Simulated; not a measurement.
# Single-point calculation, with input and output: BN

BN (P1, 8 atoms in the cell), computed with DFT PBE, scalar-relativistic, plane waves, PAW, PAW set soft_1, no spin polarisation.

The structure derives from a Materials Project entry. Figures and captions count atoms from 1; the log counts them from 0 in places.

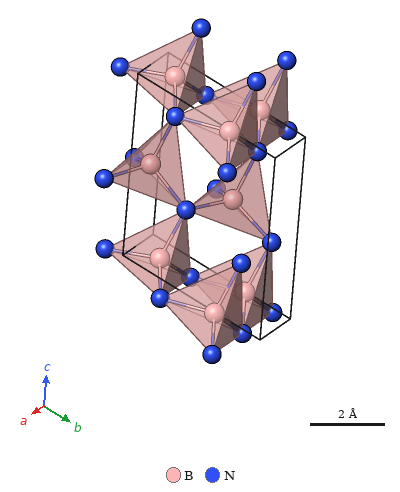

Figure 1. The structure (polyhedral view of the cell of the calculation, seen slightly off an axis; polyhedra are completed across the faces of the cell). An atom can appear more than once, as a periodic image.

Input:
```yaml
crystal:
  lattice:
    - [-2.554154712, 0.0, 0.0]
    - [0.0, 4.4239257316, 0.0]
    - [1.277077356, -2.2119628658, -4.2241068489]
  atoms:
    - { symbol: B, position: [0.0128026114, 0.6710981057, -0.0036454192] }
    - { symbol: B, position: [0.5166209769, 0.1624081739, 0.0039913118] }
    - { symbol: B, position: [0.742158729, 0.0892929035, 0.5135681001] }
    - { symbol: B, position: [0.2287635753, 0.5775467095, 0.4867777925] }
    - { symbol: "N", position: [0.1725561994, 0.8606653967, 0.3764339158] }
    - { symbol: "N", position: [0.6709493374, 0.3474949903, 0.3732201916] }
    - { symbol: "N", position: [0.9594588661, 0.2767630525, 0.8875962153] }
    - { symbol: "N", position: [0.4466897045, 0.7647306679, 0.8620578921] }
basis:
  ecutwfc: 520.0
kpoints:
  mp_grid: { grid: [10, 10, 10] }
hamiltonian:
  xc: pbe
  pseudopotentials: { kind: paw, paw: { folder: soft_1 } }
scf:
  occupations: { method: gaussian, width: 0.05 }
output:
  forces: true
  stress: true
  eigenvalues: true
  write_density: true
  write_potential: true
  elf: true
  volumetric_format: npy
```

Command:
```bash
dft run input.yaml --threads 2 --pin off --max-ram 4096MiB --backend cpu --events-out ev --progress --plain --runs-dir out
```

Output:
```
Engine: dft, aarch64-unknown-linux-gnu
Pseudopotentials: kind: paw
Pseudopotential: B, paw, valence charge 3, recommended cutoff 420 eV (normal), [file]
Pseudopotential: N, paw, valence charge 5, recommended cutoff 420 eV (normal), [file]
Functional definition: PBE
  parameter kappa = 0.804
  parameter beta = 0.06672455060314922
  exchange = pbe_x(kappa = kappa, mu = beta*pi^2/3)
  correlation = pbe_c(beta = beta)
Crystal: 8 atoms, lattice volume = 47.730 Å³
Basis set: ecut = 520 eV, 1295 PW (Γ), exchange–correlation on 40×72×80 points (8 copies of the dense FFT grid, shifted against one another)
Bands: 24, of which v1, the nominal top of the filled ones, is band 16 counted from 1 (15 counted from 0)
Symmetry: 1 space group operations
Space group: P1 (ITA 1), of the structure as read, at distance tolerance 3.6e-5 Å
k-points: 504 of 1000 (time reversal used)
Non-local potential: B, projectors of the file, l = 0: 2, l = 1: 2, l = 2: 1
Non-local potential: N, projectors of the file, l = 0: 2, l = 1: 2, l = 2: 1
PAW form: soft (Blöchl's): semilocal exchange-correlation on the pseudo side does not see the compensation charge
PAW one-centre angular grid: B, 110 points (default); XC on 64 Gauss nodes
PAW one-centre angular grid: N, 110 points (default); XC on 64 Gauss nodes
Initial density: superposition of atomic densities (chi_scale 0.1, normalization cell, long waves kept (reshape's long-wave potential 0.00 eV rms))
Initial wavefunctions: pseudopotential atomic-orbital guess
Functional: x = pbe(κ = 0.804, μ = 0.2195149727645171), c = pbe(β = 0.06672455060314922)
SCF iter   1: F=—  HF=-2171.373176 eV  |F-HF|=—  |Δ(HF+E_count)|=         —  Δρ=1.44e-1  dr2=8.03e0  ethr=3.10e-3  ⟨swp⟩=5.7  Hψ=55488  notcnv=0  defer=15
preconditioner: auto → none  [insulator: Δε(μ)=6.695 eV  Ē_g=17.942 eV  σ=0.050 eV  W_gap=1.00  n_scr=6 (ndim 8)  ℏωp=30.4 eV  f_vac=0.000  D(μ)=0.00/eV (n_scr^D=0)  ε∞_Penn≈3.9]
SCF iter   2: F=—  HF=-2169.024359 eV  |F-HF|=—  |Δ(HF+E_count)|=    2.35e0  Δρ=6.35e-2  dr2=1.05e0  ethr=3.10e-3  ⟨swp⟩=3.0  Hψ=29056  notcnv=0  defer=1496
SCF iter   3: F=—  HF=-2168.811824 eV  |F-HF|=—  |Δ(HF+E_count)|=   2.13e-1  Δρ=2.32e-2  dr2=1.51e-1  ethr=3.10e-3  ⟨swp⟩=2.0  Hψ=19161  notcnv=0  defer=1496
SCF iter   4: F=—  HF=-2168.800356 eV  |F-HF|=—  |Δ(HF+E_count)|=   1.15e-2  Δρ=2.80e-3  dr2=1.56e-3  ethr=4.70e-4  ⟨swp⟩=3.0  Hψ=21200  notcnv=0  defer=1496
SCF iter   5: F=—  HF=-2168.800859 eV  |F-HF|=—  |Δ(HF+E_count)|=   5.03e-4  Δρ=5.91e-4  dr2=1.31e-4  ethr=4.87e-6  ⟨swp⟩=2.2  Hψ=17546  notcnv=0  defer=1496
SCF iter   6: F=—  HF=-2168.800827 eV  |F-HF|=—  |Δ(HF+E_count)|=   3.16e-5  Δρ=2.18e-4  dr2=1.54e-5  ethr=4.09e-7  ⟨swp⟩=2.0  Hψ=16929  notcnv=0  defer=1496
SCF iter   7: F=—  HF=-2168.800828 eV  |F-HF|=—  |Δ(HF+E_count)|=   1.27e-6  Δρ=3.10e-5  dr2=1.47e-7  ethr=4.80e-8  ⟨swp⟩=2.0  Hψ=18175  notcnv=0  defer=1496
SCF iter   8: F=-2168.800829 eV  HF=-2168.800829 eV  |F-HF|=2.32e-8  |Δ(HF+E_count)|=   1.86e-7  Δρ=9.38e-6  dr2=4.01e-8  ethr=3.13e-10  ⟨swp⟩=14.4  Hψ=87594  notcnv=0
SCF 1 converged in 8 iterations: F = -2168.800829 eV  dr2 = 4.01e-8
  greatest PAW one-centre occupation: 0.790 electrons in one spin orbital (limit 2), on the N atom at site 5 (counted from 0), in its partial waves of l = 0
SCF converged after 8 iterations
Free energy (F): -2168.800829 eV
Harris-Foulkes:  -2168.800829 eV  (|F-HF|=2.32e-8)
Internal energy: -2168.800829 eV  (E = F + TS)
E sigma→0 (E₀):  -2168.800829 eV
Fermi energy:    13.842279 eV
--- Per-component energies (eV) ---
  E_band       = 102.332074
  E_kinetic    = 731.989349
  E_local      = -642.359975  (includes V_loc(G=0)·N_el)
  E_nonlocal   = 168.925108
  E_hartree    = 198.723079
  E_xc         = -372.300383
  E_vxc        = -460.363909  (∫ρ·V_xc dr)
  E_paw        = -826.481094  (= ΣΔE_a)
  E_vpaw       = -93.301655  (= ΣTr[D̂ρ^β])
  E_aug_tail   = -0.000087  (compensation charges beyond the density's cutoff)
  E_ewald      = -1427.296827
  E_smearing   = -0.000000  (= −TS)
  E_closure    = 0.000000  (closes the sum)
  Σ components = -2168.800829   (vs F -2168.800829, Δ=0.00e0)
--- Forces (eV/Å), atoms counted from 1 ---
  atom   1  B      0.32372680    -0.42261742    -0.20941210
  atom   2  B      0.33526713     0.40496720     0.26830396
  atom   3  B     -0.33644057     0.07053487     0.85672740
  atom   4  B     -0.32244047    -0.04312129    -0.84143084
  atom   5  N     -0.44727831    -0.51431855     0.09181960
  atom   6  N     -0.46654569     0.48263262    -0.16965915
  atom   7  N      0.45730452     0.04201320     1.05445969
  atom   8  N      0.45641030    -0.02009016    -1.05078604
  max |Σ_I F_I| component: 2.25e-5 eV/Å
--- Stress (GPa, compression-positive) ---
       -0.170433       1.354173      -0.016570
        1.354177       0.084232       0.015851
       -0.016570       0.015854       0.118034
  P = ⅓ Tr σ = 0.0106 GPa (0.106 kbar)
--- Band table (eV; the first three rows and the last of 504) ---
  k-point 0: bands = ["-9.1290", "-5.0094", "-4.3440", "-4.3201", "0.3451", "1.2322", "1.2437", "7.3455", "7.3559", "7.7431", "7.7494", "9.0390", "9.1357", "10.9004", "11.1023", "11.2163", "17.6865", "17.7140", "19.3556", "19.5822", "19.6755", "20.5565", "21.0864", "21.2189"]
  k-point 1: bands = ["-9.0694", "-5.2340", "-4.5540", "-4.1222", "0.6659", "1.0540", "1.6126", "6.9682", "7.0168", "7.9088", "8.0076", "9.0817", "9.1756", "10.5666", "11.0439", "11.1482", "17.5447", "17.9268", "19.4382", "19.6535", "19.8206", "20.5761", "21.3065", "21.4385"]
  k-point 2: bands = ["-8.8915", "-5.7746", "-4.7603", "-3.9581", "1.0633", "1.5235", "2.1291", "6.1563", "6.6929", "7.9159", "8.3250", "9.2061", "9.2920", "9.6756", "10.8784", "10.9572", "17.7137", "17.9998", "19.6708", "19.8435", "20.1271", "20.6015", "21.8011", "21.9361"]
  k-point 503: bands = ["-5.1704", "-4.3255", "-4.3177", "-3.6305", "1.1638", "1.1790", "1.6296", "3.5269", "4.1661", "6.2318", "6.9262", "7.4300", "7.5050", "7.7554", "7.7678", "9.0802", "17.6074", "17.7673", "17.9808", "18.6467", "20.8641", "20.9545", "21.7380", "22.4469"]
```

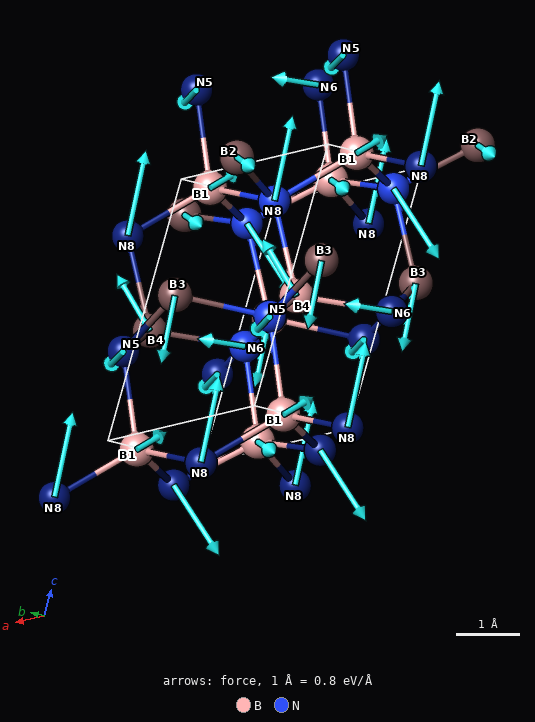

Figure 2. Forces on the atoms as teal arrows (ball-and-stick view of the cell of the calculation, seen at an oblique angle; neighbours outside the cell are drawn fainter; atoms are numbered from 1 in the order of the input). The largest act on N7, N8 (1.15 eV/Å); B3 (0.92 eV/Å); B4 (0.90 eV/Å); N5, N6 (0.69 eV/Å), among others. The geometry is not a stationary point of this energy.

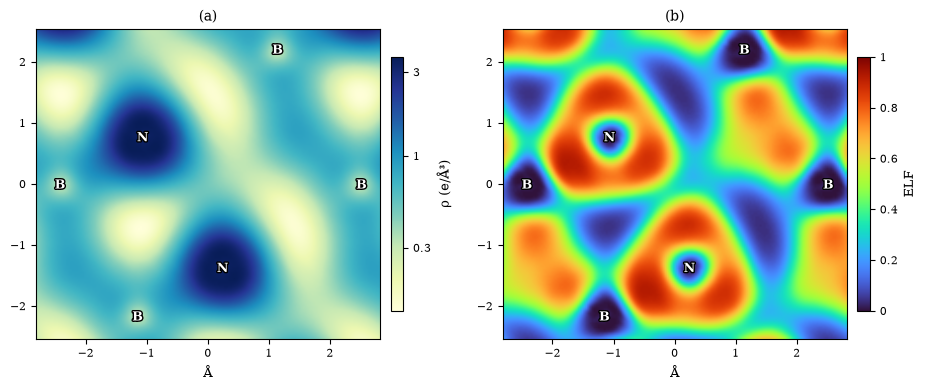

Figure 3. (a) valence electron density; (b) ELF on the (11̄0) plane of the conventional cell. Away from the nuclei the density in this plane falls to 0.13 e/Å³ at its lowest. In a PAW calculation such maps are meaningful between the atoms, not at the nuclei.

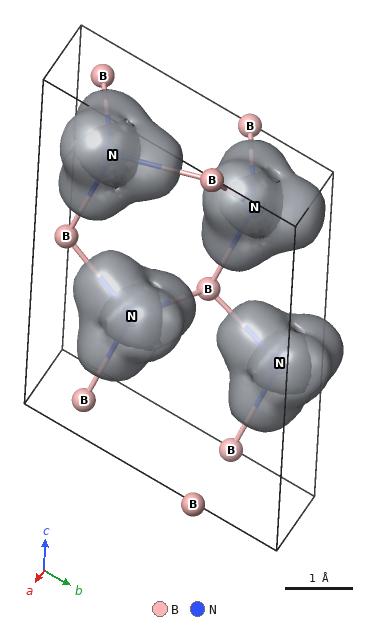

Figure 4. Isosurface of the electron localisation function at 0.7 (grey), seen slightly off an axis. Only the valence region is drawn (cores and ρ < 0.01 e/Å³ removed). Sticks mark near contacts. The outline is the cell set on symmetry axes. Along the contacts the grid gives the following. B–N (1.61 Å): the ELF peaks at about 0.90 between the atoms (a polar covalent bond).

Summary:

```tsv
quantity	value
outcome	converged
space group (tolerance 0.01 Å)	P1 (1)
electrons treated	32
free energy	−2168.8008 eV
Fermi energy	13.842 eV
gap on the k-point mesh	5.25 eV
pressure	0.01 GPa
largest force (length of the vector)	1.150 eV/Å
hardware	2 threads of Arm Neoverse N1, 98 GiB of memory available, shared host
wall time	88 s (CPU time 2.9 min)
peak memory	0.82 GiB
```
